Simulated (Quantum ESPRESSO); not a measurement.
**Bands by layer and vacuum level of monolayer T-CdI2**

Aim: the bands that angle-resolved photoemission would see on monolayer T-CdI2, and the vacuum level. Spin–orbit coupling is left out of the bands unless a step names it.

Calculated with Quantum ESPRESSO 7.5; DFT, PBEsol, plane waves, ultrasoft GBRV pseudopotentials, scalar-relativistic.

### Step 1. Starting point

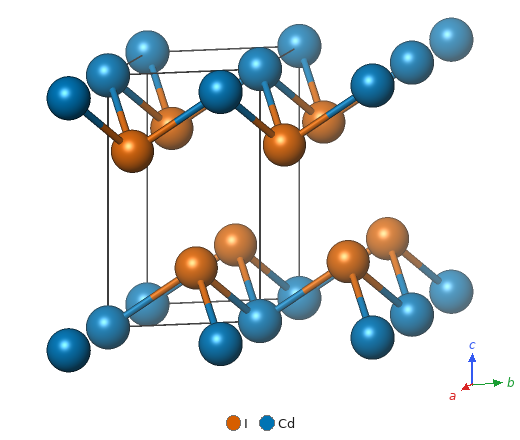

The cell as given, slightly off an axis (iodine orange, cadmium blue). 2×2×1 cells are drawn. Bonds to atoms that aren't drawn are left out. Some periodic images of atoms are drawn too.

Structure file:

```cif
data_structure
_symmetry_space_group_name_H-M 'P 1'
_symmetry_Int_Tables_number 1
_cell_length_a 4.2440
_cell_length_b 4.2440
_cell_length_c 6.8590
_cell_angle_alpha 90.000
_cell_angle_beta 90.000
_cell_angle_gamma 120.000
_cell_volume 106.99
loop_
_atom_site_label
_atom_site_type_symbol
_atom_site_fract_x
_atom_site_fract_y
_atom_site_fract_z
_atom_site_occupancy
I1 I 0.66667 0.33333 0.75080 1
I2 I 0.33333 0.66667 0.24920 1
Cd3 Cd 0.00000 0.00000 0.00000 1
```

### Step 2. The crystal that the slab is cut from

The crystal itself, as given and without relaxation, is the reference for what the surface changes.

The input, scf.in:

```
&control
  calculation = 'scf'
  prefix = 'pes'
  outdir = './tmp'
  pseudo_dir = './pp'
  tprnfor = .true.
  tstress = .true.
/
&system
  ibrav = 0
  nat = 3
  ntyp = 2
  ecutwfc = 40.0
  ecutrho = 200.0
  occupations = 'smearing'
  nbnd = 17
  smearing = 'fd'
  degauss = 0.00147
/
&electrons
  conv_thr = 1.8e-08
  mixing_beta = 0.5
  electron_maxstep = 120
/
ATOMIC_SPECIES
I 126.9045 i_pbesol_v1.uspp.F.UPF
Cd 112.4140 cd_pbesol_v1.uspp.F.UPF
CELL_PARAMETERS angstrom
 4.244000000 0.000000000 0.000000000
 -2.122000000 3.675411814 0.000000000
 0.000000000 0.000000000 6.859000000
ATOMIC_POSITIONS crystal
I 0.666666667 0.333333333 0.750800000
I 0.333333333 0.666666667 0.249200000
Cd 0.000000000 0.000000000 0.000000000
K_POINTS automatic
6 6 4 0 0 0
```

Launch:

```
$ OMP_NUM_THREADS=1 mpirun -n 4 pw.x -nk 4 -in scf.in > scf.out
```

Output:

```text
Program PWSCF v.7.5 starts

     This program is part of the open-source Quantum ESPRESSO suite
     for quantum simulation of materials; please cite
         "P. Giannozzi et al., J. Phys.:Condens. Matter 21 395502 (2009);
         "P. Giannozzi et al., J. Phys.:Condens. Matter 29 465901 (2017);
         "P. Giannozzi et al., J. Chem. Phys. 152 154105 (2020);
          URL
     in publications or presentations arising from this work. More details at

     Parallel version (MPI & OpenMP), running on       4 processor cores
     Number of MPI processes:                 4
     Threads/MPI process:                     1

     MPI processes distributed on     1 nodes
     123361 MiB available memory on the printing compute node when the environment starts

     Current dimensions of program PWSCF are:
     Max number of different atomic species (ntypx) = 10
     Max number of k-points (npk) =  40000
     Max angular momentum in pseudopotentials (lmaxx) =  4
     Message from routine setup:
     using ibrav=0 with symmetry is DISCOURAGED, use correct ibrav instead

     K-points division:     npool     =       4
     Subspace diagonalization in iterative solution of the eigenvalue problem:
     a serial algorithm will be used

     G-vector sticks info
     --------------------
     sticks:   dense  smooth     PW     G-vecs:    dense   smooth      PW
     Sum         889     703    211                34439    24635    4019

     Using Slab Decomposition

     bravais-lattice index     =            0
     lattice parameter (alat)  =       8.0200  a.u.
     unit-cell volume          =     722.0026 (a.u.)^3
     number of atoms/cell      =            3
     number of atomic types    =            2
     number of electrons       =        26.00
     number of Kohn-Sham states=           17
     kinetic-energy cutoff     =      40.0000  Ry
     charge density cutoff     =     200.0000  Ry
     scf convergence threshold =      1.8E-08
     mixing beta               =       0.5000
     number of iterations used =            8  plain     mixing
     Exchange-correlation= SLA  PW   PSX  PSC
                           (   1   4  10   8   0   0   0)

     celldm(1)=   8.019998  celldm(2)=   0.000000  celldm(3)=   0.000000
     celldm(4)=   0.000000  celldm(5)=   0.000000  celldm(6)=   0.000000

     crystal axes: (cart. coord. in units of alat)
               a(1) = (   1.000000   0.000000   0.000000 )
               a(2) = (  -0.500000   0.866025   0.000000 )
               a(3) = (   0.000000   0.000000   1.616164 )

     reciprocal axes: (cart. coord. in units 2 pi/alat)
               b(1) = (  1.000000  0.577350 -0.000000 )
               b(2) = (  0.000000  1.154701  0.000000 )
               b(3) = (  0.000000 -0.000000  0.618749 )

     PseudoPot. # 1 for I  read from file:
     ./pp/i_pbesol_v1.uspp.F.UPF
     Pseudo is Ultrasoft + core correction, Zval =  7.0
     Generated by new atomic code, or converted to UPF format
     Using radial grid of  893 points,  6 beta functions with:
                l(1) =   0
                l(2) =   0
                l(3) =   1
                l(4) =   1
                l(5) =   2
                l(6) =   2
     Q(r) pseudized with  8 coefficients,  rinner =    1.500   1.500   1.500
                                                       1.500   1.500

     PseudoPot. # 2 for Cd read from file:
     ./pp/cd_pbesol_v1.uspp.F.UPF
     Pseudo is Ultrasoft + core correction, Zval = 12.0
     Generated by new atomic code, or converted to UPF format
     Using radial grid of  889 points,  6 beta functions with:
                l(1) =   0
                l(2) =   0
                l(3) =   1
                l(4) =   1
                l(5) =   2
                l(6) =   2
     Q(r) pseudized with  6 coefficients,  rinner =    1.000   1.000   1.000
                                                       1.000   1.000

     atomic species   valence    mass     pseudopotential
     I                 7.00   126.90450     I ( 1.00)
     Cd               12.00   112.41400     Cd( 1.00)

     12 Sym. Ops., with inversion, found

   Cartesian axes

     site n.     atom                  positions (alat units)
         1        I      tau(   1) = (   0.5000000   0.2886751   1.2134159  )
         2        I      tau(   2) = (  -0.0000000   0.5773503   0.4027481  )
         3        Cd     tau(   3) = (   0.0000000   0.0000000   0.0000000  )

     number of k points=    24  Fermi-Dirac smearing, width (Ry)=  0.0015
                       cart. coord. in units 2pi/alat
        k(    1) = (   0.0000000   0.0000000   0.0000000), wk =   0.0138889
        k(    2) = (   0.0000000   0.0000000   0.1546873), wk =   0.0277778
        k(    3) = (   0.0000000   0.0000000  -0.3093745), wk =   0.0138889
        k(    4) = (   0.0000000   0.1924501   0.0000000), wk =   0.0833333
        k(    5) = (   0.0000000   0.1924501   0.1546873), wk =   0.0833333
        k(    6) = (   0.0000000   0.1924501  -0.3093745), wk =   0.0833333
        k(    7) = (   0.0000000   0.3849002   0.0000000), wk =   0.0833333
        k(    8) = (   0.0000000   0.3849002   0.1546873), wk =   0.0833333
        k(    9) = (   0.0000000   0.3849002  -0.3093745), wk =   0.0833333
        k(   10) = (   0.0000000  -0.5773503   0.0000000), wk =   0.0416667
        k(   11) = (   0.0000000  -0.5773503   0.1546873), wk =   0.0833333
        k(   12) = (   0.0000000  -0.5773503  -0.3093745), wk =   0.0416667
        k(   13) = (   0.1666667   0.2886751   0.0000000), wk =   0.0833333
        k(   14) = (   0.1666667   0.2886751   0.1546873), wk =   0.1666667
        k(   15) = (   0.1666667   0.2886751  -0.3093745), wk =   0.0833333
        k(   16) = (   0.1666667   0.4811252   0.0000000), wk =   0.1666667
        k(   17) = (   0.1666667   0.4811252   0.1546873), wk =   0.1666667
        k(   18) = (   0.1666667   0.4811252  -0.3093745), wk =   0.1666667
        k(   19) = (   0.3333333   0.5773503   0.0000000), wk =   0.0277778
        k(   20) = (   0.3333333   0.5773503   0.1546873), wk =   0.0555556
        k(   21) = (   0.3333333   0.5773503  -0.3093745), wk =   0.0277778
        k(   22) = (   0.0000000   0.1924501  -0.1546873), wk =   0.0833333
        k(   23) = (   0.0000000   0.3849002  -0.1546873), wk =   0.0833333
        k(   24) = (  -0.1666667   0.4811252  -0.1546873), wk =   0.1666667

     Dense  grid:    34439 G-vectors     FFT dimensions: (  40,  40,  60)

     Smooth grid:    24635 G-vectors     FFT dimensions: (  36,  36,  54)

     Estimated max dynamical RAM per process >      58.90 MB

[...]
estimated scf accuracy    <       0.02741978 Ry

     iteration #  2     ecut=    40.00 Ry     beta= 0.50
     Davidson diagonalization with overlap
     ethr =  1.05E-04,  avg # of iterations =  2.2

     negative rho (up, down):  2.061E-02 0.000E+00

     total cpu time spent up to now is        7.6 secs

     total energy              =    -244.86398156 Ry
     estimated scf accuracy    <       0.00263267 Ry

     iteration #  3     ecut=    40.00 Ry     beta= 0.50
     Davidson diagonalization with overlap
     ethr =  1.01E-05,  avg # of iterations =  2.7

     negative rho (up, down):  2.070E-02 0.000E+00

     total cpu time spent up to now is        8.9 secs

     total energy              =    -244.86406277 Ry
     estimated scf accuracy    <       0.00057637 Ry

     iteration #  4     ecut=    40.00 Ry     beta= 0.50
     Davidson diagonalization with overlap
     ethr =  2.22E-06,  avg # of iterations =  4.1

     negative rho (up, down):  2.070E-02 0.000E+00

     total cpu time spent up to now is       10.4 secs

     total energy              =    -244.86411256 Ry
     estimated scf accuracy    <       0.00004055 Ry

     iteration #  5     ecut=    40.00 Ry     beta= 0.50
     Davidson diagonalization with overlap
     ethr =  1.56E-07,  avg # of iterations =  4.2

     negative rho (up, down):  2.071E-02 0.000E+00

     total cpu time spent up to now is       12.1 secs

     total energy              =    -244.86413400 Ry
     estimated scf accuracy    <       0.00000329 Ry

     iteration #  6     ecut=    40.00 Ry     beta= 0.50
     Davidson diagonalization with overlap
     ethr =  1.26E-08,  avg # of iterations =  4.0

     negative rho (up, down):  2.071E-02 0.000E+00

     total cpu time spent up to now is       13.9 secs

     total energy              =    -244.86413587 Ry
     estimated scf accuracy    <       0.00000169 Ry

     iteration #  7     ecut=    40.00 Ry     beta= 0.50
     Davidson diagonalization with overlap
     ethr =  6.49E-09,  avg # of iterations =  2.1

     negative rho (up, down):  2.072E-02 0.000E+00

     total cpu time spent up to now is       15.3 secs

     End of self-consistent calculation

          k = 0.0000 0.0000 0.0000 (  3027 PWs)   bands (ev):

    -8.2053  -7.4897  -3.5595  -3.5595  -3.4431  -3.3537  -3.3537   0.1734
     3.6486   3.6486   3.8213   3.8213   3.8288   6.3297   8.2824  10.2271
    10.2271

          k = 0.0000 0.0000 0.1547 (  3032 PWs)   bands (ev):

    -8.1364  -7.5841  -3.5593  -3.5593  -3.4369  -3.3538  -3.3538   0.4693
     3.1004   3.5728   3.5728   3.9095   3.9095   6.9567   8.3184  10.1186
    10.1186

          k = 0.0000 0.0000-0.3094 (  3074 PWs)   bands (ev):

    -8.0326  -7.7128  -3.5592  -3.5592  -3.4311  -3.3539  -3.3539   0.9268
     2.3443   3.5250   3.5250   3.9699   3.9699   7.4989   8.3247  10.0193
    10.0193

          k = 0.0000 0.1925 0.0000 (  3066 PWs)   bands (ev):

    -8.0710  -7.4696  -3.5401  -3.4973  -3.4129  -3.3599  -3.3488   0.2951
     2.4671   3.0941   3.1918   3.8615   3.9453   7.1758   8.9587   9.6978
    10.5366

          k = 0.0000 0.1925 0.1547 (  3071 PWs)   bands (ev):

    -8.0106  -7.5464  -3.5405  -3.5086  -3.4072  -3.3614  -3.3488   0.4818
     2.5889   3.0220   3.3102   3.4554   3.7952   7.1550   9.1545  10.0285
    10.6758

          k = 0.0000 0.1925-0.3094 (  3062 PWs)   bands (ev):

    -7.9111  -7.6640  -3.5402  -3.5115  -3.4056  -3.3612  -3.3489   0.7687
     2.3836   2.9503   3.2790   3.2847   3.8279   7.3738   9.1623  10.2231
    10.5035

          k = 0.0000 0.3849 0.0000 (  3102 PWs)   bands (ev):

    -7.7600  -7.4438  -3.5206  -3.4421  -3.3600  -3.3161  -3.2828   0.3329
     1.4162   2.0529   2.6419   3.6110   3.8970   6.9188   8.9684  10.1499
    10.5611

          k = 0.0000 0.3849 0.1547 (  3095 PWs)   bands (ev):

    -7.7370  -7.4656  -3.5215  -3.4490  -3.3608  -3.3161  -3.2990   0.2007
     1.6370   2.3313   2.7547   3.3348   3.7228   6.5133   9.1679  10.7905
    10.9210

          k = 0.0000 0.3849-0.3094 (  3080 PWs)   bands (ev):

[...]
10.8239

          k = 0.0000-0.5774 0.0000 (  3086 PWs)   bands (ev):

[...]
10.4132

          k = 0.0000-0.5774 0.1547 (  3094 PWs)   bands (ev):

[...]
10.4491

          k = 0.0000-0.5774-0.3094 (  3092 PWs)   bands (ev):

[...]
10.5259

          k = 0.1667 0.2887 0.0000 (  3076 PWs)   bands (ev):

[...]
10.5929

          k = 0.1667 0.2887 0.1547 (  3085 PWs)   bands (ev):

[...]
10.8530

          k = 0.1667 0.2887-0.3094 (  3084 PWs)   bands (ev):

[...]
10.4819

          k = 0.1667 0.4811 0.0000 (  3083 PWs)   bands (ev):

[...]
10.7065

          k = 0.1667 0.4811 0.1547 (  3090 PWs)   bands (ev):

[...]
10.8631

          k = 0.1667 0.4811-0.3094 (  3100 PWs)   bands (ev):

[...]
10.4710

          k = 0.3333 0.5774 0.0000 (  3072 PWs)   bands (ev):

[...]
11.2893

          k = 0.3333 0.5774 0.1547 (  3078 PWs)   bands (ev):

[...]
11.2322

          k = 0.3333 0.5774-0.3094 (  3090 PWs)   bands (ev):

    -7.4590  -7.4590  -3.3913  -3.3913  -3.3257  -3.3110  -3.3110   0.2282
     1.2667   1.2667   1.6388   3.7078   3.7078   7.3916   9.4003   9.4003
    10.9698

          k = 0.0000 0.1925-0.1547 (  3071 PWs)   bands (ev):

    -8.0060  -7.5529  -3.5398  -3.5009  -3.4108  -3.3598  -3.3489   0.5283
     2.3870   2.9401   3.1756   3.6761   3.9690   7.4401   8.9593   9.8337
    10.3789

          k = 0.0000 0.3849-0.1547 (  3095 PWs)   bands (ev):

    -7.7012  -7.5087  -3.5208  -3.4417  -3.3554  -3.3162  -3.2874   0.4197
     1.1737   2.1834   2.6952   3.7428   3.8097   6.9751   8.8636  10.0952
    10.4624

          k =-0.1667 0.4811-0.1547 (  3090 PWs)   bands (ev):

    -7.5362  -7.4816  -3.4829  -3.4208  -3.3455  -3.3074  -3.2449   0.1871
     1.0642   2.0463   2.2625   3.2081   3.6685   6.9430   9.3687  10.4330
    10.4932

     the Fermi energy is     5.2722 ev

!    total energy              =    -244.86413628 Ry
     estimated scf accuracy    <       0.00000001 Ry
     smearing contrib. (-TS)   =       0.00000000 Ry
     internal energy E=F+TS    =    -244.86413628 Ry

     The total energy is F=E-TS. E is the sum of the following terms:
     one-electron contribution =     -60.27424510 Ry
     hartree contribution      =      46.64848899 Ry
     xc contribution           =    -134.81558986 Ry
     ewald contribution        =     -96.42279031 Ry

     convergence has been achieved in   7 iterations

     negative rho (up, down):  2.072E-02 0.000E+00

     Forces acting on atoms (cartesian axes, Ry/au):

     atom    1 type  1   force =     0.00000000    0.00000000    0.00277621
     atom    2 type  1   force =     0.00000000    0.00000000   -0.00277621
     atom    3 type  2   force =    -0.00000000   -0.00000000    0.00000000

     Total force =     0.003926     Total SCF correction =     0.000091

     Computing stress (Cartesian axis) and pressure

     negative rho (up, down):  2.072E-02 0.000E+00
          total   stress  (Ry/bohr**3)                   (kbar)     P=       -3.41
  -0.00002649  -0.00000000   0.00000000           -3.90       -0.00        0.00
   0.00000000  -0.00002649   0.00000000            0.00       -3.90        0.00
   0.00000000   0.00000000  -0.00001661            0.00        0.00       -2.44

     XML data file, charge density, pseudopotentials, collected wavefunctions

     Called by init_run:

     Called by electrons:

     Called by c_bands:

     Called by *egterg:

     Called by h_psi:
                                        0.00s GPU  (     198 calls)

     General routines

     Parallel routines

=------------------------------------------------------------------------------=
   JOB DONE.
=------------------------------------------------------------------------------=
```

Run time: 18 s. Hardware: 4 MPI ranks of Intel Xeon at 2.50GHz (Skylake/Cascade Lake), shared host; 71 s of CPU time.

Numbers from this step:

```
free energy       : -3331.5463 eV
Fermi energy      : 5.272 eV
pressure          : -0.341 GPa
gap on the k-mesh : 2.306 eV
```

At this level the gap is 2.31 eV on the k-mesh of the self-consistent run, which can miss the band edges.

(Part 1 of 5 ends here.)

[Logs are printed without paths, hosts, clocks, repeated set-up lines and the standing remarks that a program may print on its own settings, such as how far it seeks lower states.]

[Hosts, paths, dates, database ids (printed as entryN), source tags and the programs' standing remarks are cut or masked in the printed files.]

[Maps of the electrostatic potential energy from the unnamed code leave out the sawtooth potential of an applied field or a dipole correction, so their vacuum need not be flat; work functions include it.]
